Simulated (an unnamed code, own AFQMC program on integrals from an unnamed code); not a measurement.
# CH₂N (doublet): quantum Monte Carlo beside coupled cluster at distance N1–C2 = 1.111 Å, cc-pVDZ

Aim: compute CH₂N (doublet) with auxiliary-field quantum Monte Carlo on the same integrals as coupled cluster, and set the energies side by side.

Program: unnamed code, Gaussian basis, and an in-house AFQMC program on its integrals; all values are calculated. Level of theory: cc-pVDZ, frozen cores. These are calculated values, not measurements.

To be run: PBE (unrestricted); r2SCAN (unrestricted); PBE0 (unrestricted); B3LYP (unrestricted); wB97M-V (unrestricted); B2PLYP (unrestricted); CCSD(T) on UHF; CCSDT(Q) on UHF; Phaseless AFQMC, CISD trial on UHF; Phaseless AFQMC, single-determinant trial on UHF; Free-projection AFQMC, CISD trial on UHF.

1 further run of the same task is left out (it didn't finish).

**1. The geometry**

The geometry derives from a PBE0/def2-TZVP stationary point (not a proven minimum). One bond is set to the value named and the two fragments are kept rigid.

4 atoms, charge 0, spin multiplicity 2.

Atoms are counted from 1 here; the program's logs count them from 0.

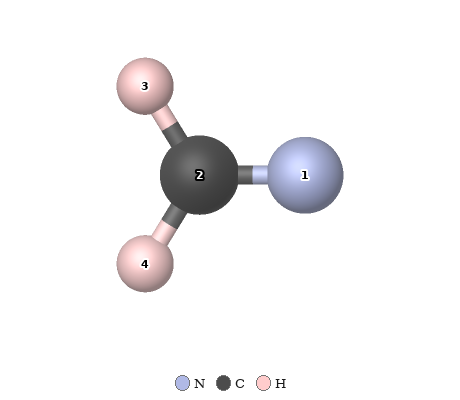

The structure; nitrogen light blue, carbon dark grey, hydrogen pink; atoms are numbered from 1 in the order of the file.

**2. PBE (unrestricted)**

in.yaml

```yaml
crystal:
  periodic: [false, false, false]
  atoms:
    - {symbol: N, position_ang: [0.000000, 0.000000, 0.597093]}
    - {symbol: C, position_ang: [0.000000, 0.000000, -0.513907]}
    - {symbol: H, position_ang: [0.000000, -0.937350, -1.086835]}
    - {symbol: H, position_ang: [0.000000, 0.937349, -1.086836]}
basis:
  gaussian: {orbitals: cc-pVDZ}
magnetization: {spin_polarized: true, initial_magnetization: 1}
hamiltonian: {xc: {name: PBE}}
output: {orbitals: {seedname: orbitals}}
```

Started as:

```sh
> dft run in.yaml --threads 1 --pin off --events-out ev --progress --plain --max-ram 1382MiB
```

What it wrote:

```text
Functional definition: PBE
  name "PBE"
  cite "Perdew, Burke & Ernzerhof, Phys. Rev. Lett. 77, 3865 (1996) doi:10.1103/PhysRevLett.77.3865"
  parent pbe
  parameter kappa = 0.804
  parameter beta = 0.06672455060314922
  exchange = pbe_x(kappa = kappa, mu = beta*pi^2/3)
  correlation = pbe_c(beta = beta)
494 factors; their error is unknown
mean field evaluation 1: about -2548.9139 eV, gradient 2.9e1 eV
mean field evaluation 2: about -2544.8767 eV, gradient 4.0e1 eV
mean field evaluation 4: about -2553.2024 eV, gradient 1.8e0 eV
mean field evaluation 8: about -2553.1998 eV, gradient 2.0e-2 eV
mean field -2553.19976214 eV, -93.8283606378 hartree, gradient 1.8e-5 eV, S^2 0.754559; 0 other end points of the search recorded, 0 dependent functions left out
reference -2553.19977951 eV, -93.8283612759 hartree; 8, 7 occupied and 30, 31 virtual orbitals, 494 factors
Total energy: -2553.19977951 eV, -93.8283612759 hartree
```

It took 0.42 s on 1 thread of Intel Xeon Platinum 8488C (Sapphire Rapids), shared host.

From the report: ⟨S²⟩ of the determinant 0.755 (pure doublet: 0.75).

**3. r2SCAN (unrestricted)**

in.yaml, as its differences from that of step 2:

```diff
@@ -10,3 +10,2 @@
 magnetization: {spin_polarized: true, initial_magnetization: 1}
-hamiltonian: {xc: {name: PBE}}
-output: {orbitals: {seedname: orbitals}}
+hamiltonian: {xc: {name: r2SCAN}}
```

The command is unchanged.

What it wrote:

```text
Functional definition: r2SCAN
  name "r2SCAN"
  cite "Furness, Kaplan, Ning, Perdew & Sun, J. Phys. Chem. Lett. 11, 8208 (2020) doi:10.1021/acs.jpclett.0c02405"
  cite "Furness, Kaplan, Ning, Perdew & Sun, J. Phys. Chem. Lett. 11, 9248 (2020) doi:10.1021/acs.jpclett.0c03077"
  parent r2scan
  parameter k0 = 0.174
  parameter k1 = 0.065
  parameter a1 = 4.9479
  exchange = r2scan_x(k0 = k0, k1 = k1, a1 = a1)
  correlation = r2scan_c
494 factors; their error is unknown
mean field evaluation 1: about -2551.4741 eV, gradient 2.6e1 eV
mean field evaluation 2: about -2549.8422 eV, gradient 3.2e1 eV
mean field evaluation 4: about -2555.0552 eV, gradient 1.4e0 eV
mean field evaluation 8: about -2555.0539 eV, gradient 3.1e-2 eV
mean field evaluation 16: about -2555.0539 eV, gradient 1.9e-5 eV
mean field -2555.05390236 eV, -93.8964990339 hartree, gradient 1.9e-5 eV, S^2 0.759020; 0 other end points of the search recorded, 0 dependent functions left out
reference -2555.05390853 eV, -93.8964992606 hartree; 8, 7 occupied and 30, 31 virtual orbitals, 494 factors
Total energy: -2555.05390853 eV, -93.8964992606 hartree
```

Wall time 0.87 s (1 thread of Intel Xeon Platinum 8488C (Sapphire Rapids), shared host).

From the report: ⟨S²⟩ of the determinant 0.759 (pure doublet: 0.75).

**4. PBE0 (unrestricted)**

in.yaml, as its differences from that of step 3:

```diff
@@ -10,2 +10,3 @@
 magnetization: {spin_polarized: true, initial_magnetization: 1}
-hamiltonian: {xc: {name: r2SCAN}}
+hamiltonian: {xc: {name: PBE0}}
+output: {orbitals: {seedname: orbitals}}
```

Same command.

What it wrote:

```text
Functional definition: PBE0
  name "PBE0"
  cite "Adamo & Barone, J. Chem. Phys. 110, 6158 (1999) doi:10.1063/1.478522"
  cite "Perdew, Burke & Ernzerhof, Phys. Rev. Lett. 77, 3865 (1996) doi:10.1103/PhysRevLett.77.3865"
  parent pbe
  parameter a = 0.25
  parameter kappa = 0.804
  parameter beta = 0.06672455060314922
  exchange = (1 - a)*pbe_x(kappa = kappa, mu = beta*pi^2/3) + a*exact_x
  correlation = pbe_c(beta = beta)
353 factors; integrals over basis functions are off by at most 1.1e-3 eV
mean field evaluation 1: about -2550.5816 eV, gradient 2.4e1 eV
mean field evaluation 2: about -2550.1724 eV, gradient 2.6e1 eV
mean field evaluation 4: about -2553.4691 eV, gradient 1.2e0 eV
mean field evaluation 8: about -2553.4758 eV, gradient 2.6e-2 eV
mean field -2553.47584855 eV, -93.8385066260 hartree, gradient 8.8e-5 eV, S^2 0.757906; 0 other end points of the search recorded, 0 dependent functions left out
reference -2553.47586186 eV, -93.8385071153 hartree; 8, 7 occupied and 30, 31 virtual orbitals, 353 factors
Total energy: -2553.47586186 eV, -93.8385071153 hartree
```

Run time: 0.45 s. Hardware: 1 thread of Intel Xeon Platinum 8488C (Sapphire Rapids), shared host.

From the report: ⟨S²⟩ of the determinant 0.758 (pure doublet: 0.75).

**5. B3LYP (unrestricted)**

in.yaml, as its differences from that of step 4:

```diff
@@ -10,3 +10,2 @@
 magnetization: {spin_polarized: true, initial_magnetization: 1}
-hamiltonian: {xc: {name: PBE0}}
-output: {orbitals: {seedname: orbitals}}
+hamiltonian: {xc: {name: B3LYP}}
```

Same command.

What it wrote, shortened:

```text
Functional definition: B3LYP
  name "B3LYP"
  cite "Stephens, Devlin, Chabalowski & Frisch, J. Phys. Chem. 98, 11623 (1994) doi:10.1021/j100096a001"
  cite "Becke, Phys. Rev. A 38, 3098 (1988) doi:10.1103/PhysRevA.38.3098"
  cite "Lee, Yang & Parr, Phys. Rev. B 37, 785 (1988) doi:10.1103/PhysRevB.37.785"
  cite "Vosko, Wilk & Nusair, Can. J. Phys. 58, 1200 (1980) doi:10.1139/p80-159"
[...]
353 factors; integrals over basis functions are off by at most 1.1e-3 eV
[...]
mean field -2556.57395778 eV, -93.9523600403 hartree, gradient 6.2e-5 eV, S^2 0.756583; 0 other end points of the search recorded, 0 dependent functions left out
reference -2556.57408976 eV, -93.9523648906 hartree; 8, 7 occupied and 30, 31 virtual orbitals, 353 factors
Total energy: -2556.57408976 eV, -93.9523648906 hartree
```

Wall time 0.51 s (1 thread of Intel Xeon Platinum 8488C (Sapphire Rapids), shared host).

From the report: ⟨S²⟩ of the determinant 0.757 (pure doublet: 0.75).

**6. wB97M-V (unrestricted)**

in.yaml, as its differences from that of step 5:

```diff
@@ -10,2 +10,3 @@
 magnetization: {spin_polarized: true, initial_magnetization: 1}
-hamiltonian: {xc: {name: B3LYP}}
+hamiltonian: {xc: {name: wB97M-V}}
+output: {orbitals: {seedname: orbitals}}
```

Launched as before.

What it wrote, shortened:

```text
Functional definition: wB97M-V
  name "wB97M-V"
  cite "Mardirossian & Head-Gordon, J. Chem. Phys. 144, 214110 (2016) doi:10.1063/1.4952647"
  cite "Becke, J. Chem. Phys. 107, 8554 (1997) doi:10.1063/1.475007"
  cite "Vydrov & Van Voorhis, J. Chem. Phys. 133, 244103 (2010) doi:10.1063/1.3521275"
  # Of w^i u^j: cxij and so on, Table III.
[...]
  gx(w, u) = 1 - cx + cx01*u + cx10*w
  gss(w, u) = css00 + css04*u^4 + css10*w + css20*w^2 + css43*w^4*u^3
  gos(w, u) = cos00 + cos10*w + (cos20 + cos21*u)*w^2 + (cos60 + cos61*u)*w^6
[...]
      + integral(e_c_pw_mod_opposite_spin*gos(b97_w_opposite, b97_u_opposite)) + vv10(b, c)
353 factors; integrals over basis functions are off by at most 1.1e-3 eV
109 factors; integrals over basis functions are off by at most 3.7e-6 eV
[...]
mean field -2555.40554317 eV, -93.9094215954 hartree, gradient 8.2e-5 eV, S^2 0.756416; 0 other end points of the search recorded, 0 dependent functions left out
reference -2555.40556495 eV, -93.9094223958 hartree; 8, 7 occupied and 30, 31 virtual orbitals, 353 factors
Total energy: -2555.40556495 eV, -93.9094223958 hartree
```

Wall time 1.4 s (1 thread of Intel Xeon Platinum 8488C (Sapphire Rapids), shared host).

From the report: ⟨S²⟩ of the determinant 0.756 (pure doublet: 0.75).

**7. B2PLYP (unrestricted)**

in.yaml, as its differences from that of step 6:

```diff
@@ -10,3 +10,3 @@
 magnetization: {spin_polarized: true, initial_magnetization: 1}
-hamiltonian: {xc: {name: wB97M-V}}
-output: {orbitals: {seedname: orbitals}}
+hamiltonian: {xc: {name: B2PLYP}}
+correlation: {electrons: outside_noble_gas}
```

Same command.

What it wrote, shortened:

```text
Functional definition: B2PLYP
  name "B2PLYP"
  cite "Grimme, J. Chem. Phys. 124, 034108 (2006) doi:10.1063/1.2148954"
  cite "Becke, Phys. Rev. A 38, 3098 (1988) doi:10.1103/PhysRevA.38.3098"
  cite "Lee, Yang & Parr, Phys. Rev. B 37, 785 (1988) doi:10.1103/PhysRevB.37.785"
[...]
353 factors; integrals over basis functions are off by at most 1.1e-3 eV
[...]
mean field -2551.55107218 eV, -93.7677723991 hartree, gradient 3.4e-6 eV, S^2 0.763906; 0 other end points of the search recorded, 0 dependent functions left out
2 core orbitals not correlated: weight in the atoms' cores, before any rotation towards them, 1.000 or more for the frozen orbitals, at most 0.000 for the correlated occupied ones
reference -2551.55115725 eV, -93.7677755254 hartree; 6, 5 occupied and 30, 31 virtual orbitals, 353 factors
second order -8.49004643 eV of doubles, -0.00000000 eV of singles
Total energy: -2553.84346979 eV, -93.8520164574 hartree
```

Wall time 0.57 s (1 thread of Intel Xeon Platinum 8488C (Sapphire Rapids), shared host).

From the report: ⟨S²⟩ of the determinant 0.764 (pure doublet: 0.75).

**8. CCSD(T) on UHF**

in.yaml, as its differences from that of step 7:

```diff
@@ -10,3 +10,2 @@
 magnetization: {spin_polarized: true, initial_magnetization: 1}
-hamiltonian: {xc: {name: B2PLYP}}
-correlation: {electrons: outside_noble_gas}
+correlation: {method: ccsd_t, electrons: outside_noble_gas, hamiltonian_folder: ham}
```

The command is unchanged.

What it wrote, shortened:

```text
Functional definition: HF
  name "HF"
  cite "Fock, Z. Phys. 61, 126 (1930) doi:10.1007/BF01340294"
  parent pbe
[...]
353 factors; integrals over basis functions are off by at most 1.1e-3 eV
[...]
mean field -2541.67660971 eV, -93.4048925966 hartree, gradient 6.0e-6 eV, S^2 0.793135; 0 other end points of the search recorded, 0 dependent functions left out
2 core orbitals not correlated: weight in the atoms' cores, before any rotation towards them, 1.000 or more for the frozen orbitals, at most 0.000 for the correlated occupied ones
reference -2541.67660971 eV, -93.4048925966 hartree; 6, 5 occupied and 30, 31 virtual orbitals, 353 factors
second order -6.79522408 eV of doubles, -0.00000000 eV of singles
cycle   1  -7.24108422 eV  change   -4.5e-1 eV  update   6.5e-2
[...]
cycle  10  -7.55974718 eV  change   -1.2e-5 eV  update   1.3e-5
perturbative correction -0.22066497 eV, -0.0081092882 hartree
Total energy: -2549.45702187 eV, -93.6908174697 hartree
```

It took 0.51 s on 1 thread of Intel Xeon Platinum 8488C (Sapphire Rapids), shared host.

From the report: ⟨S²⟩ of the determinant 0.793 (pure doublet: 0.75); correlation -7.7804 eV; T1 0.022; largest double amplitude 0.10.

This run also writes the integrals to the folder ham.

**9. CCSDT(Q) on UHF**

in.yaml, as its differences from that of step 8:

```diff
@@ -10,2 +10,2 @@
 magnetization: {spin_polarized: true, initial_magnetization: 1}
-correlation: {method: ccsd_t, electrons: outside_noble_gas, hamiltonian_folder: ham}
+correlation: {method: ccsdt_q, electrons: outside_noble_gas}
```

The command is unchanged.

What it wrote, shortened:

```text
Functional definition: HF
  name "HF"
  cite "Fock, Z. Phys. 61, 126 (1930) doi:10.1007/BF01340294"
  parent pbe
[...]
702 factors; integrals over basis functions are off by at most 2.3e-7 eV
[...]
mean field -2541.67663975 eV, -93.4048937007 hartree, gradient 6.0e-6 eV, S^2 0.793134; 0 other end points of the search recorded, 0 dependent functions left out
2 core orbitals not correlated: weight in the atoms' cores, before any rotation towards them, 1.000 or more for the frozen orbitals, at most 0.000 for the correlated occupied ones
reference -2541.67663975 eV, -93.4048937007 hartree; 6, 5 occupied and 30, 31 virtual orbitals, 702 factors
second order -6.79523535 eV of doubles, -0.00000000 eV of singles
cycle   1  -7.24107425 eV  change   -4.5e-1 eV  update   7.4e-2
[...]
cycle  18  -7.80091942 eV  change   -3.6e-7 eV  update   2.6e-7
perturbative correction -0.01558777 eV, -0.0005728401 hartree
Total energy: -2549.49314695 eV, -93.6921450418 hartree
```

Wall time 10 s (1 thread of Intel Xeon Platinum 8488C (Sapphire Rapids), shared host); peak memory 0.28 GiB.

From the report: ⟨S²⟩ of the determinant 0.793 (pure doublet: 0.75); correlation -7.8165 eV; T1 0.022; largest double amplitude 0.11.

**10. Phaseless AFQMC, CISD trial on UHF**

It reads the integrals that the CCSD(T) run on this determinant wrote.

Started as:

```sh
> afqmc ham --method phaseless --trial cisd --walkers 60 --populations 1 --least-time 40 --time-step 0.005 --steps-per-block 50 --equilibration-blocks 28 --max-blocks 300 --target-error 0.0004 --factor-cut 1e-05 --start spin_pure --seed 1580 --release-times 0.24,0.51,0.99,1.62,2.4 --release-step 0.03 --release-every 4 --taylor-order 6
```

What it wrote:

```text
orbitals 36  electrons 6 5  factors 287 of 353
reference energy -93.40489260 Eh
CCSD correlation -0.27781555 Eh in 12 cycles, weight of the determinant in the CISD state 0.8931
energy of the start -93.680653 Eh
 block  time / (1/Eh)  mean weight  energy / Eh
     1     0.250  1.0015  -93.678948
     2     0.500  0.9986  -93.685460
     3     0.750  1.0021  -93.689449
     4     1.000  1.0001  -93.688858
     5     1.250  0.9989  -93.688642
     6     1.500  1.0006  -93.686994
     7     1.750  1.0021  -93.690140
     8     2.000  1.0000  -93.687523
     9     2.250  0.9988  -93.692855
    10     2.500  0.9997  -93.691475
    17     4.250  0.9994  -93.686276
    25     6.250  0.9974  -93.689697
    33     8.250  1.0022  -93.687135
    41    10.250  1.0006  -93.688362
    49    12.250  0.9987  -93.687006
    57    14.250  1.0021  -93.688509
    65    16.250  1.0015  -93.684962
    73    18.250  0.9994  -93.695562
    81    20.250  1.0004  -93.691088
    89    22.250  0.9980  -93.685432
    97    24.250  0.9971  -93.688380
   105    26.250  1.0011  -93.694447
   113    28.250  1.0001  -93.695025
   121    30.250  1.0010  -93.688240
   129    32.250  0.9982  -93.689343
   137    34.250  1.0045  -93.696036
   145    36.250  0.9988  -93.685722
   153    38.250  1.0012  -93.682966
   161    40.250  0.9997  -93.697236
   169    42.250  1.0014  -93.693444
   177    44.250  0.9988  -93.689845
   185    46.250  1.0010  -93.693686
   193    48.250  1.0011  -93.694603
   201    50.250  1.0001  -93.687754
   209    52.250  1.0015  -93.691083
   217    54.250  1.0008  -93.688033
   225    56.250  1.0003  -93.702499
   233    58.250  1.0006  -93.696721
   241    60.250  1.0023  -93.686533
   249    62.250  1.0016  -93.696844
   257    64.250  0.9992  -93.695101
   265    66.250  1.0011  -93.697606
   273    68.250  0.9984  -93.694777
   281    70.250  0.9997  -93.689732
   289    72.250  0.9971  -93.689341
   297    74.250  1.0020  -93.687207
   305    76.250  1.0006  -93.695420
   313    78.250  1.0032  -93.698004
   321    80.250  0.9995  -93.689251
blocks merged  error / Eh  count
     1  0.000323  300
     2  0.000392  150
     4  0.000439  75
     8  0.000453  37
    16  0.000571  18
    32  0.000542  9
released: time / (1/Eh)  energy / Eh  error  mean overlap
  0.24  -93.692074  0.000598  0.9949
  0.51  -93.692020  0.000492  0.9952
  0.99  -93.692041  0.000476  0.9881
  1.62  -93.692242  0.000533  0.9868
  2.40  -93.691133  0.000609  0.9764
energy -93.691898 +/- 0.000571 Eh
```

Energy -2549.4864 ± 0.0155 eV. The run doesn't count as converged. Caveats: constraint bias not in the error; error not settled.

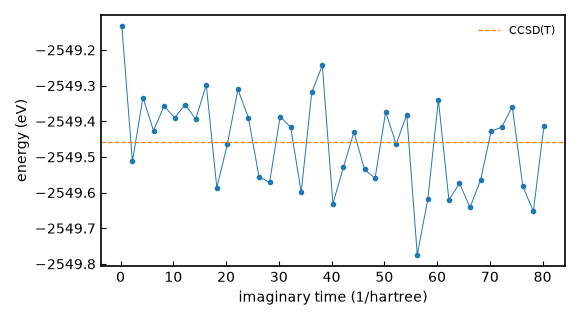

Block energies along the walk.

**11. Phaseless AFQMC, single-determinant trial on UHF**

It reads the integrals that the CCSD(T) run on this determinant wrote.

Started as:

```sh
> afqmc ham --method phaseless --trial hf --walkers 120 --populations 1 --least-time 40 --time-step 0.005 --steps-per-block 20 --equilibration-blocks 112 --max-blocks 600 --target-error 0.0012000000000000001 --factor-cut 1e-05 --start spin_pure --seed 6945 --taylor-order 6
```

What it wrote:

```text
orbitals 36  electrons 6 5  factors 287 of 353
reference energy -93.40489260 Eh
CCSD correlation -0.27781555 Eh in 12 cycles, weight of the determinant in the CISD state 0.8931
energy of the start -93.406571 Eh
 block  time / (1/Eh)  mean weight  energy / Eh
     1     0.100  0.9997  -93.487975
     2     0.200  1.0060  -93.542172
     3     0.300  1.0035  -93.583603
     4     0.400  1.0024  -93.603186
     5     0.500  1.0020  -93.647238
     6     0.600  1.0009  -93.661738
     7     0.700  1.0033  -93.652942
     8     0.800  0.9997  -93.658454
     9     0.900  1.0023  -93.684249
    10     1.000  1.0009  -93.689722
    18     1.800  1.0020  -93.681337
    35     3.500  1.0000  -93.708487
    52     5.200  1.0005  -93.697670
    69     6.900  1.0013  -93.771930
    86     8.600  1.0005  -93.674938
   103    10.300  0.9981  -93.679998
   120    12.000  1.0001  -93.677950
   137    13.700  1.0010  -93.696206
   154    15.400  0.9985  -93.695686
   171    17.100  1.0006  -93.691257
   188    18.800  1.0013  -93.671152
   205    20.500  0.9992  -93.697024
   222    22.200  1.0006  -93.714751
   239    23.900  0.9982  -93.700047
   256    25.600  0.9996  -93.675249
   273    27.300  1.0003  -93.688034
   290    29.000  1.0001  -93.715537
   307    30.700  0.9982  -93.680891
   324    32.400  0.9982  -93.666944
   341    34.100  0.9993  -93.686512
   358    35.800  0.9980  -93.681411
   375    37.500  0.9979  -93.684205
   392    39.200  1.0008  -93.696594
   409    40.900  0.9997  -93.690846
   426    42.600  0.9995  -93.678768
   443    44.300  1.0004  -93.678007
   460    46.000  1.0007  -93.663768
   477    47.700  0.9997  -93.694224
   494    49.400  0.9979  -93.669820
   511    51.100  1.0004  -93.674143
   528    52.800  0.9985  -93.686013
   545    54.500  0.9983  -93.709355
   562    56.200  1.0007  -93.656064
   579    57.900  0.9984  -93.667801
   596    59.600  0.9992  -93.676918
   613    61.300  0.9992  -93.683762
   630    63.000  1.0027  -93.683279
   647    64.700  0.9997  -93.703411
   664    66.400  1.0006  -93.695883
   681    68.100  1.0009  -93.675630
   698    69.800  1.0007  -93.727649
blocks merged  error / Eh  count
     1  0.000824  600
     2  0.001070  300
     4  0.001363  150
     8  0.001647  75
    16  0.002017  37
    32  0.002055  18
    64  0.001846  9
energy -93.686887 +/- 0.002055 Eh
```

Energy -2549.3501 ± 0.0559 eV. Caveats: constraint bias not in the error; error above the target.

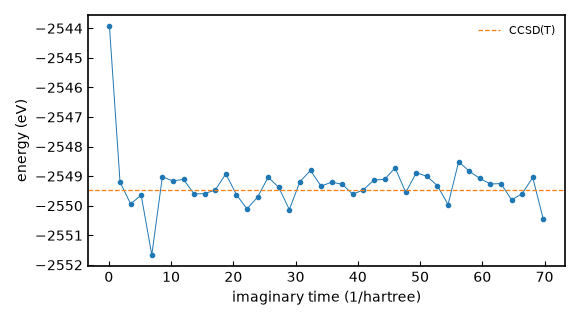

Block energies along the walk.

**12. Free-projection AFQMC, CISD trial on UHF**

It reads the integrals that the CCSD(T) run on this determinant wrote.

Started as:

```sh
> afqmc ham --method free --trial cisd --walkers 60 --time-step 0.03 --max-blocks 80 --target-error 0.0004 --factor-cut 1e-05 --seed 6566 --times 0,0.21,0.42,0.81,1.2,1.8,2.4,3 --taylor-order 8
```

What it wrote:

```text
orbitals 36  electrons 6 5  factors 287 of 353
reference energy -93.40489260 Eh
CCSD correlation -0.27781555 Eh in 12 cycles, weight of the determinant in the CISD state 0.8931
repeat  energy at the last time / Eh  error
    10  -93.690685  0.001485
    20  -93.693130  0.001188
    30  -93.692935  0.001049
    40  -93.692465  0.000952
    50  -93.692615  0.000787
    60  -93.692156  0.000716
    70  -93.692320  0.000660
    80  -93.692301  0.000639
time / (1/Eh)  energy / Eh  error  mean overlap
  0.00  -93.682923  0.000209  1.1195
  0.21  -93.688115  0.000242  1.1170
  0.42  -93.690111  0.000286  1.1164
  0.81  -93.691424  0.000313  1.1219
  1.20  -93.691594  0.000370  1.1276
  1.80  -93.691673  0.000467  1.1428
  2.40  -93.692623  0.000550  1.1313
  3.00  -93.692301  0.000639  1.1204
energy -93.692301 +/- 0.000639 Eh
```

Energy -2549.4974 ± 0.0174 eV. Caveats: remainder of the start not in the error; error above the target.

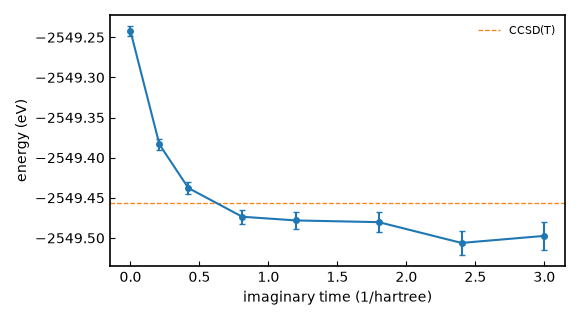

Energy against projection time, with error bars.

**13. AFQMC on the ladder**

On the UHF determinant, counted from CCSDT(Q) (a yardstick, not exact):

| level | energy (eV) | from CCSDT(Q) (kJ/mol) | statistical error (kJ/mol) |
| --- | --- | --- | --- |
| HF | -2541.6766 | +754.2 |  |
| MP2 | -2548.4718 | +98.5 |  |
| CCSD | -2549.2364 | +24.8 |  |
| CCSD(T) | -2549.4570 | +3.5 |  |
| CCSDT(Q) | -2549.4931 | 0.0 |  |
| Phaseless AFQMC, single-determinant trial, step 0.005, 120 walkers | -2549.3501 | +13.8 | 5.4 |
| Free-projection AFQMC, CISD trial, step 0.03, 60 walkers | -2549.4974 | -0.4 | 1.7 |

The functionals' totals stand on their own zeros and serve differences with other points: PBE -2553.200 eV; r2SCAN -2555.054 eV; PBE0 -2553.476 eV; B3LYP -2556.574 eV; wB97M-V -2555.406 eV; B2PLYP -2553.843 eV.

**14. Results**

| quantity | value |
| --- | --- |
| CCSD(T) on UHF from CCSDT(Q) | +3.5 kJ/mol |
| Phaseless AFQMC, single-determinant trial on UHF from CCSDT(Q) | +13.8 ± 5.4 kJ/mol |
| Free-projection AFQMC, CISD trial on UHF from CCSDT(Q) | -0.4 ± 1.7 kJ/mol |

What this shows: Free projection has no constraint; at the last time it gives -0.4 ± 1.7 kJ/mol, and from a start that isn't spin pure other spins can mix in. Error bars are statistical and leave out the constraint, the time step and what remains of the start.
